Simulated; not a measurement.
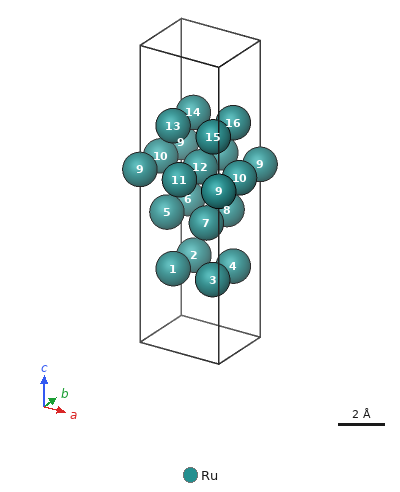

**Figure 1.** The structure as given in the input (spheres-only view of the cell of the calculation, with the vacuum cut short, seen slightly off an axis; atoms are numbered from 1 in the order of the input).

# Run report: Ru, single-point calculation

System: Ru (slab, 16 atoms in the cell).
Method: DFT PBE, scalar-relativistic, plane waves, PAW, no spin polarisation.

The structure derives from an entry of the Crystallography Open Database. It belongs to a series of runs on one base structure; here: the slab alone at its places under the adsorbate. Figures and captions count atoms from 1; the log counts them from 0 in places.

Output
```
Engine: dft, x86_64-unknown-linux-gnu
Pseudopotentials: kind: paw
Pseudopotential: Ru, paw, valence charge 16, recommended cutoff 420 eV (normal), Ru.paw
Functional definition: PBE
  parameter kappa = 0.804
  parameter beta = 0.06672455060314922
  exchange = pbe_x(kappa = kappa, mu = beta*pi^2/3)
  correlation = pbe_c(beta = beta)
Crystal: 16 atoms, lattice volume = 672.118 Å³
Basis set: ecut = 420 eV, 13043 PW (Γ), exchange–correlation on 80×80×360 points (8 copies of the dense FFT grid, shifted against one another)
Bands: 154, of which v1, the nominal top of the filled ones, is band 128 counted from 1 (127 counted from 0)
Symmetry: 2 space group operations
Space group: Cm (ITA 8), of the structure as read, at distance tolerance 8.8e-5 Å
k-points: 13 of 36 (time reversal used)
Non-local potential: Ru, projectors of the file, l = 0: 3, l = 1: 2, l = 2: 2, l = 3: 1
PAW form: soft (Blöchl's): semilocal exchange-correlation on the pseudo side does not see the compensation charge
PAW one-centre angular grid: Ru, 590 points (default); XC on 64 Gauss nodes
Initial density: superposition of atomic densities (neutral atoms: chi_scale 0, normalization atom), corrected by the library's trained network
Initial wavefunctions: pseudopotential atomic-orbital guess
Functional: x = pbe(κ = 0.804, μ = 0.2195149727645171), c = pbe(β = 0.06672455060314922)
SCF iter   1: F=—  HF=-94049.244406 eV  |F-HF|=—  |Δ(HF+E_count)|=         —  Δρ=8.40e-3  dr2=2.88e0  ethr=1.77e-3  p=0.022 e·Å  D=5.81e-3 V/Å  ΔV_dip=-0.15 eV  dr2_dipole=1.59e-1  V_vac-E_F(+/−)=4.68/4.83 eV  ⟨swp⟩=8.2  Hψ=8706  notcnv=0
efield: sawtooth ramp at fractional position 0.9250 (placed from the atoms, in the widest stretch of the axis that holds none; the zero of the levels goes with the place), width 0.0400; the density the first Hamiltonian is built on has a dipole p = 0.022 e·Å; the dipole correction subtracts the counter field D = 5.81e-3 V/Å, which shifts the + side's vacuum level by -0.15 eV against the − side's; the planar-averaged density in the ramp window peaks in size at 3.4e-6 e/Å³
preconditioner: auto → LDOS  [metal: Δε(μ)=0.009 eV  Ē_g=4.151 eV  σ=0.100 eV  W_gap=0.05  n_scr=114 (ndim 8)  ℏωp=16.2 eV  f_vac=0.613  D(μ)=32.50/eV (n_scr^D=318)  β→1.0]
SCF iter   2: F=—  HF=-94049.191063 eV  |F-HF|=—  |Δ(HF+E_count)|=   5.33e-2  Δρ=3.53e-3  dr2=8.25e-2  ethr=1.13e-3  p=0.010 e·Å  D=2.77e-3 V/Å  ΔV_dip=-0.07 eV  dr2_dipole=4.45e-5  V_vac-E_F(+/−)=4.85/4.92 eV  ⟨swp⟩=1.2  Hψ=2319  notcnv=0  defer=29
SCF iter   3: F=—  HF=-94049.190964 eV  |F-HF|=—  |Δ(HF+E_count)|=   9.92e-5  Δρ=2.23e-3  dr2=8.03e-2  ethr=3.22e-5  p=0.012 e·Å  D=3.17e-3 V/Å  ΔV_dip=-0.08 eV  dr2_dipole=1.08e-3  V_vac-E_F(+/−)=4.92/5.00 eV  ⟨swp⟩=3.2  Hψ=3852  notcnv=0  defer=35
SCF iter   4: F=—  HF=-94049.185125 eV  |F-HF|=—  |Δ(HF+E_count)|=   5.84e-3  Δρ=2.74e-4  dr2=2.82e-3  ethr=3.14e-5  p=0.009 e·Å  D=2.35e-3 V/Å  ΔV_dip=-0.06 eV  dr2_dipole=1.98e-4  V_vac-E_F(+/−)=4.94/5.00 eV  ⟨swp⟩=2.0  Hψ=2129  notcnv=0  defer=35
SCF iter   5: F=—  HF=-94049.185625 eV  |F-HF|=—  |Δ(HF+E_count)|=   5.00e-4  Δρ=1.05e-4  dr2=2.42e-4  ethr=1.10e-6  p=0.008 e·Å  D=2.22e-3 V/Å  ΔV_dip=-0.06 eV  dr2_dipole=9.05e-5  V_vac-E_F(+/−)=4.95/5.01 eV  ⟨swp⟩=2.5  Hψ=2608  notcnv=0  defer=35
SCF iter   6: F=—  HF=-94049.185666 eV  |F-HF|=—  |Δ(HF+E_count)|=   4.13e-5  Δρ=2.81e-5  dr2=4.82e-5  ethr=9.46e-8  p=0.008 e·Å  D=2.10e-3 V/Å  ΔV_dip=-0.06 eV  dr2_dipole=1.58e-5  V_vac-E_F(+/−)=4.95/5.01 eV  ⟨swp⟩=2.3  Hψ=2673  notcnv=0  defer=35
SCF iter   7: F=—  HF=-94049.186394 eV  |F-HF|=—  |Δ(HF+E_count)|=   7.28e-4  Δρ=1.77e-5  dr2=7.22e-6  ethr=1.88e-8  p=0.008 e·Å  D=2.03e-3 V/Å  ΔV_dip=-0.05 eV  dr2_dipole=2.05e-6  V_vac-E_F(+/−)=4.96/5.01 eV  ⟨swp⟩=2.1  Hψ=2787  notcnv=0  defer=24
SCF iter   8: F=—  HF=-94049.186397 eV  |F-HF|=—  |Δ(HF+E_count)|=   3.55e-6  Δρ=5.37e-6  dr2=3.73e-7  ethr=2.82e-9  p=0.007 e·Å  D=1.99e-3 V/Å  ΔV_dip=-0.05 eV  dr2_dipole=1.44e-8  V_vac-E_F(+/−)=4.96/5.01 eV  ⟨swp⟩=3.1  Hψ=3506  notcnv=0  defer=24
SCF iter   9: F=-94049.186398 eV  HF=-94049.186398 eV  |F-HF|=2.94e-7  |Δ(HF+E_count)|=   7.86e-7  Δρ=2.19e-6  dr2=4.70e-8  ethr=3.91e-11  p=0.007 e·Å  D=1.98e-3 V/Å  ΔV_dip=-0.05 eV  dr2_dipole=7.37e-10  V_vac-E_F(+/−)=4.96/5.01 eV  ⟨swp⟩=12.3  Hψ=9332  notcnv=0
SCF 1 converged in 9 iterations: F = -94049.186398 eV  dr2 = 4.70e-8
  greatest PAW one-centre occupation: 0.998 electrons in one spin orbital (limit 2), on the Ru atom at site 15 (counted from 0), in its partial waves of l = 0
SCF converged after 9 iterations
Free energy (F): -94049.186398 eV
Harris-Foulkes:  -94049.186398 eV  (|F-HF|=2.94e-7)
Internal energy: -94049.027698 eV  (E = F + TS)
E sigma→0 (E₀):  -94049.107048 eV
Entropy (-TS):   -0.158701 eV (-9.919 meV/atom)
Fermi energy:    4.264324 eV
Dipole field:    D = 0.001956 V/Å  (p = 0.007266 e·Å, saw-weighted, corrected)
Work function:   Φ+ = 4.9608 eV   Φ− = 5.0125 eV
Levels:          The Fermi level and band energies are counted from a zero that moves with the ramp; work functions are not
--- Per-component energies (eV) ---
  E_band       = -5703.184483
  E_kinetic    = 8202.242058
  E_local      = -493007.984440  (includes V_loc(G=0)·N_el)
  E_nonlocal   = 5498.366943
  E_hartree    = 240479.727654
  E_xc         = -3031.489255
  E_vxc        = -3803.685393  (∫ρ·V_xc dr)
  E_paw        = -55374.524635  (= ΣΔE_a)
  E_vpaw       = -3551.595070  (= ΣTr[D̂ρ^β])
  E_aug_tail   = -0.002977  (compensation charges beyond the density's cutoff)
  E_efield     = 0.000007  (sawtooth field / dipole correction)
  E_vefield    = -0.006331  (∫n·V_field dr)
  E_ewald      = 203184.636949
  E_smearing   = -0.158701  (= −TS)
  E_closure    = 0.000000  (closes the sum)
  Σ components = -94049.186398   (vs F -94049.186398, Δ=0.00e0)
--- Forces (eV/Å), atoms counted from 1 ---
  atom   1  Ru     0.04190227    -0.02419229     0.81455228
  atom   2  Ru    -0.00001213     0.04836011     0.81429451
  atom   3  Ru    -0.04188715    -0.02416955     0.81429451
  atom   4  Ru    -0.00024144     0.00013939     0.88205481
  atom   5  Ru     0.00028962    -0.00016721    -0.78629611
  atom   6  Ru     0.03075269     0.01762577    -0.84690744
  atom   7  Ru     0.00011198    -0.03544550    -0.84690744
  atom   8  Ru    -0.02968312     0.01713756    -0.84487688
  atom   9  Ru     0.00042587     0.01732456     0.13370030
  atom  10  Ru     0.01537064    -0.00887425     0.13561569
  atom  11  Ru     0.00022131    -0.00012777    -0.10602522
  atom  12  Ru    -0.01479058    -0.00903110     0.13370030
  atom  13  Ru     0.16470499    -0.09509247     0.00390378
  atom  14  Ru     0.00065531     0.19418805     0.01022890
  atom  15  Ru    -0.16784413    -0.09766154     0.01022890
  atom  16  Ru     0.00002390    -0.00001380    -0.32158566
  max |Σ_I F_I| component: 2.47e-5 eV/Å
--- Band table (eV; the first three rows and the last of 13) ---
  k-point 0: bands = ["-68.8182", "-68.7111", "-68.6932", "-68.6929", "-68.6804", "-68.6189", "-68.6189", "-68.6185", "-68.4346", "-68.3806", "-68.3444", "-68.3442", "-68.3096", "-68.2813", "-68.2813", "-68.2797", "-39.1864", "-39.1798", "-39.1796", "-39.1230", "-39.1060", "-39.1059", "-39.0918", "-38.8799", "-38.8752", "-38.8749", "-38.7596", "-38.7591", "-38.7591", "-38.7338", "-38.5862", "-38.5822", "-38.5822", "-38.5458", "-38.5457", "-38.5382", "-38.5012", "-38.5011", "-38.4954", "-38.4521", "-38.4520", "-38.4502", "-38.3828", "-38.3828", "-38.3139", "-38.2894", "-38.2893", "-38.2879", "-38.2879", "-38.2667", "-38.2337", "-38.2336", "-38.2302", "-38.1861", "-38.1804", "-38.1617", "-38.1616", "-38.1165", "-38.1164", "-38.1164", "-38.0028", "-38.0028", "-37.9492", "-37.9492", "-3.0646", "-1.8955", "-1.7068", "-1.6697", "-1.6697", "-1.4853", "-1.3406", "-1.3404", "-1.3298", "-1.2096", "-1.2095", "-1.1934", "-1.1813", "-0.8334", "-0.8240", "-0.8238", "-0.4708", "-0.4592", "-0.4591", "-0.0679", "-0.0583", "-0.0582", "1.0958", "1.0961", "1.0971", "1.5025", "1.5028", "1.5342", "1.6132", "1.6654", "1.6654", "1.7433", "1.8271", "1.8272", "1.8317", "1.8631", "1.8632", "2.2185", "2.2188", "2.4154", "2.4154", "2.4995", "2.7016", "2.7017", "2.7087", "2.9912", "2.9959", "2.9961", "3.3111", "3.3292", "3.3294", "4.0191", "4.0198", "4.1884", "4.1887", "4.3312", "4.4887", "4.4969", "4.4971", "4.6539", "4.6539", "4.6688", "4.9753", "4.9755", "5.2640", "5.2773", "5.2773", "5.3179", "5.5456", "5.5457", "5.5661", "5.6669", "5.6674", "5.8195", "5.8195", "5.8200", "6.0128", "6.0129", "6.0254", "6.2860", "6.2974", "6.2975", "6.3589", "6.3639", "6.3640", "6.3990", "6.3991", "6.4037", "8.0993", "8.1070"]
  k-point 1: bands = ["-68.8099", "-68.7048", "-68.7001", "-68.6932", "-68.6823", "-68.6247", "-68.6189", "-68.6186", "-68.4286", "-68.3740", "-68.3489", "-68.3442", "-68.3112", "-68.2876", "-68.2813", "-68.2801", "-39.1584", "-39.1526", "-39.1357", "-39.1051", "-39.0819", "-39.0767", "-39.0606", "-38.8612", "-38.8590", "-38.8561", "-38.7467", "-38.7457", "-38.7344", "-38.7287", "-38.6137", "-38.6098", "-38.5703", "-38.5538", "-38.5492", "-38.5477", "-38.4876", "-38.4851", "-38.4738", "-38.4735", "-38.4686", "-38.4404", "-38.4319", "-38.3967", "-38.3685", "-38.2989", "-38.2845", "-38.2830", "-38.2752", "-38.2610", "-38.2354", "-38.2334", "-38.2280", "-38.2016", "-38.1935", "-38.1844", "-38.1546", "-38.1427", "-38.1426", "-38.1054", "-38.0476", "-38.0136", "-37.9967", "-37.9606", "-2.8185", "-1.6590", "-1.5565", "-1.4997", "-1.4777", "-1.2722", "-1.2613", "-1.1590", "-1.1506", "-1.0812", "-1.0636", "-1.0418", "-0.9517", "-0.7300", "-0.6327", "-0.6264", "-0.3544", "-0.2425", "-0.2354", "0.0253", "0.0336", "0.0492", "0.9767", "0.9895", "1.1563", "1.2896", "1.4904", "1.5659", "1.5894", "1.6070", "1.6395", "1.8376", "1.8549", "1.8757", "1.9239", "1.9684", "1.9693", "2.0849", "2.2065", "2.3946", "2.4647", "2.4791", "2.4821", "2.5353", "2.5949", "2.6564", "2.6664", "3.0298", "3.1092", "3.3606", "3.3626", "3.6571", "3.8080", "3.8249", "4.1934", "4.1986", "4.2080", "4.2663", "4.3291", "4.3675", "4.3740", "4.4565", "4.5823", "4.6513", "4.6539", "4.9221", "4.9872", "5.2558", "5.2593", "5.3960", "5.4074", "5.4160", "5.5161", "5.5191", "5.5471", "5.5551", "5.6902", "5.8051", "5.8058", "5.8501", "5.8512", "5.9746", "6.0731", "6.0811", "6.1085", "6.7482", "6.9545", "7.3494", "7.3541", "7.5927"]
  k-point 2: bands = ["-68.7872", "-68.7231", "-68.6932", "-68.6877", "-68.6835", "-68.6411", "-68.6188", "-68.6186", "-68.4125", "-68.3626", "-68.3558", "-68.3442", "-68.3138", "-68.3059", "-68.2813", "-68.2802", "-39.0926", "-39.0844", "-39.0609", "-39.0261", "-39.0212", "-39.0089", "-38.9916", "-38.8347", "-38.8291", "-38.8140", "-38.7528", "-38.7423", "-38.7379", "-38.6598", "-38.6460", "-38.6419", "-38.5807", "-38.5795", "-38.5531", "-38.5346", "-38.4992", "-38.4928", "-38.4896", "-38.4818", "-38.4588", "-38.4583", "-38.4341", "-38.4206", "-38.4103", "-38.3286", "-38.2838", "-38.2775", "-38.2711", "-38.2604", "-38.2545", "-38.2438", "-38.2343", "-38.2320", "-38.2213", "-38.2163", "-38.2013", "-38.1998", "-38.1574", "-38.1269", "-38.1165", "-38.0751", "-38.0425", "-37.9915", "-2.1654", "-1.2412", "-1.1310", "-1.0969", "-1.0568", "-1.0275", "-0.7442", "-0.7304", "-0.7067", "-0.6928", "-0.6154", "-0.5961", "-0.4694", "-0.3803", "-0.2190", "-0.2010", "-0.0758", "0.2871", "0.2962", "0.3330", "0.3483", "0.3523", "0.7206", "0.7469", "0.7535", "0.9840", "1.1677", "1.3388", "1.5269", "1.5574", "1.7363", "1.8547", "1.8893", "1.8902", "1.9047", "1.9526", "1.9544", "1.9962", "2.0918", "2.1201", "2.2248", "2.3566", "2.3842", "2.4222", "2.4723", "2.6320", "2.8560", "2.9989", "3.0237", "3.0658", "3.0841", "3.1012", "3.1875", "3.1891", "3.2140", "3.3085", "3.5052", "3.5100", "3.7100", "3.7950", "3.9123", "4.1011", "4.1040", "4.1301", "4.2963", "4.4573", "4.5094", "4.5160", "4.6162", "4.6178", "4.7661", "4.8900", "4.9597", "5.0103", "5.1417", "5.1473", "5.2107", "5.2143", "5.3058", "5.7176", "5.7193", "5.7444", "5.8638", "6.0634", "6.0748", "6.6876", "6.9208", "8.0903", "8.0914", "8.3997"]
  k-point 12: bands = ["-68.7589", "-68.7518", "-68.6931", "-68.6843", "-68.6641", "-68.6639", "-68.6188", "-68.6186", "-68.3979", "-68.3761", "-68.3444", "-68.3314", "-68.3304", "-68.3147", "-68.2813", "-68.2802", "-39.0434", "-39.0344", "-39.0104", "-39.0090", "-38.9931", "-38.9775", "-38.8564", "-38.8477", "-38.8456", "-38.8288", "-38.7475", "-38.7342", "-38.7018", "-38.6970", "-38.6622", "-38.6617", "-38.6004", "-38.5950", "-38.5900", "-38.5772", "-38.4884", "-38.4874", "-38.4817", "-38.4707", "-38.4466", "-38.4451", "-38.3878", "-38.3695", "-38.3693", "-38.3346", "-38.3165", "-38.3090", "-38.3081", "-38.2894", "-38.2682", "-38.2571", "-38.2537", "-38.2501", "-38.2440", "-38.2426", "-38.2221", "-38.2193", "-38.1963", "-38.1932", "-38.0971", "-38.0726", "-38.0342", "-38.0327", "-1.4464", "-1.4353", "-0.8661", "-0.8534", "-0.6859", "-0.6516", "-0.5435", "-0.5384", "-0.4660", "-0.4616", "-0.2434", "-0.2427", "-0.0050", "0.0193", "0.1172", "0.1330", "0.1750", "0.1768", "0.4728", "0.4737", "0.6204", "0.6301", "0.6489", "0.6776", "0.6848", "0.6997", "1.0092", "1.0306", "1.2957", "1.3000", "1.6443", "1.6487", "1.6578", "1.6829", "1.9916", "2.0160", "2.0739", "2.1556", "2.2548", "2.2686", "2.2842", "2.3194", "2.3360", "2.3789", "2.3814", "2.4368", "2.4902", "2.5010", "2.5373", "2.5461", "2.6130", "2.6429", "3.0167", "3.0452", "3.2464", "3.2716", "3.3548", "3.3866", "3.4693", "3.5052", "3.7896", "3.8934", "3.9175", "3.9217", "4.0364", "4.0556", "4.1409", "4.1725", "4.1810", "4.2474", "4.2475", "4.2817", "4.4891", "4.5375", "5.0241", "5.0470", "5.1684", "5.1686", "5.7386", "5.7391", "5.7881", "5.8020", "5.8560", "5.8994", "6.0805", "6.0923", "8.0052", "8.0609", "8.3171", "8.3220"]
```

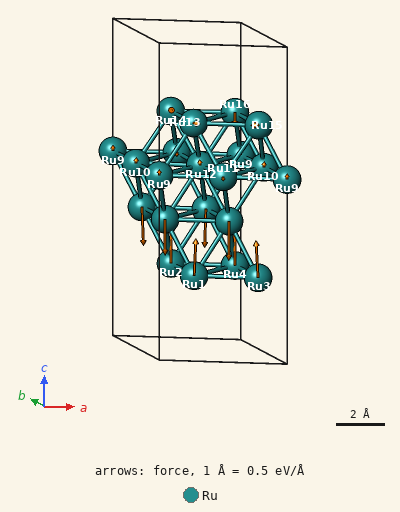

**Figure 2.** Forces on the atoms as orange arrows (ball-and-stick view of the cell of the calculation, with the vacuum cut short, seen slightly off an axis; atoms are numbered from 1 in the order of the input). The largest act on Ru4 (0.88 eV/Å); Ru6, Ru7, Ru8 (0.85 eV/Å); Ru1, Ru2, Ru3 (0.82 eV/Å); Ru5 (0.79 eV/Å), among others. The geometry is not a stationary point of this energy.

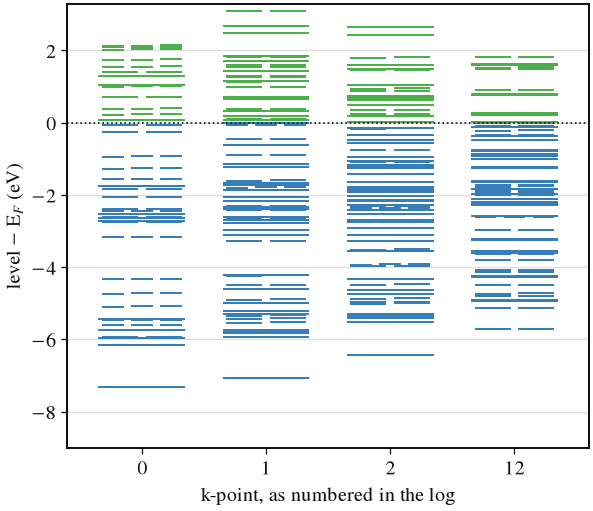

**Figure 3.** Kohn–Sham levels near the Fermi level (dotted) at the few k-points that the log prints; levels within 0.02 eV of each other stand side by side. The system is metallic on the full mesh.

This output came from the following input.

Input
```yaml
crystal:
  lattice:
    - [5.41643794, 0.0, 0.0]
    - [-2.70821898, 4.69077286, 0.0]
    - [0.0, 0.0, 26.4537548251]
  atoms:
    - { symbol: Ru, position: [0.3333333353, 0.166666665, 0.3213154449] }
    - { symbol: Ru, position: [0.333333335, 0.6666666644, 0.3213154449] }
    - { symbol: Ru, position: [0.8333333359, 0.1666666653, 0.3213154449] }
    - { symbol: Ru, position: [0.8333333356, 0.6666666647, 0.3213154449] }
    - { symbol: Ru, position: [0.166666665, 0.3333333347, 0.4049047767] }
    - { symbol: Ru, position: [0.1666666647, 0.8333333341, 0.4049047767] }
    - { symbol: Ru, position: [0.6666666656, 0.333333335, 0.4049047767] }
    - { symbol: Ru, position: [0.6666666653, 0.8333333344, 0.4049047767] }
    - { symbol: Ru, position: [-0.0009006987, -0.0018357399, 0.4876674618] }
    - { symbol: Ru, position: [-0.0009210778, 0.5009210768, 0.4876594007] }
    - { symbol: Ru, position: [0.5000095473, -9.5463e-06, 0.488724205] }
    - { symbol: Ru, position: [0.5018357402, 0.5009006984, 0.4876674618] }
    - { symbol: Ru, position: [0.3301117142, 0.1698882861, 0.5676914122] }
    - { symbol: Ru, position: [0.3300004599, 0.6599917394, 0.567664113] }
    - { symbol: Ru, position: [0.8400082609, 0.1699995405, 0.567664113] }
    - { symbol: Ru, position: [0.8333625124, 0.6666374879, 0.5687759211] }
basis:
  ecutwfc: 420.0
  fft_grid_basis: typed
kpoints:
  mp_grid: { grid: [6, 6, 1] }
hamiltonian:
  xc: pbe
  pseudopotentials: { kind: paw }
scf:
  occupations: { method: gaussian, width: 0.1 }
output:
  forces: true
  eigenvalues: true
  write_density: true
  volumetric_format: npy
efield:
  axis: 3
  dipole_correction: true
  ramp_width: 0.04
```

Launched with:
```bash
dft run input.yaml --threads 4 --pin off --max-ram 8847MiB --backend cpu --events-out ev --progress --plain --runs-dir out
```

Key numbers

```tsv
quantity	value
outcome	converged
electrons treated	256
free energy	−94049.1864 eV
work function, top face	4.96 eV
work function, bottom face	5.01 eV
Fermi energy	4.264 eV
gap on the k-point mesh	none (metallic)
work function (upper face)	4.96 eV
largest force (length of the vector)	0.882 eV/Å
hardware	4 threads of AMD EPYC (Zen 5), 64 GiB of memory available, shared host
wall time	9.8 s (CPU time 37 s)
peak memory	2.5 GiB
```
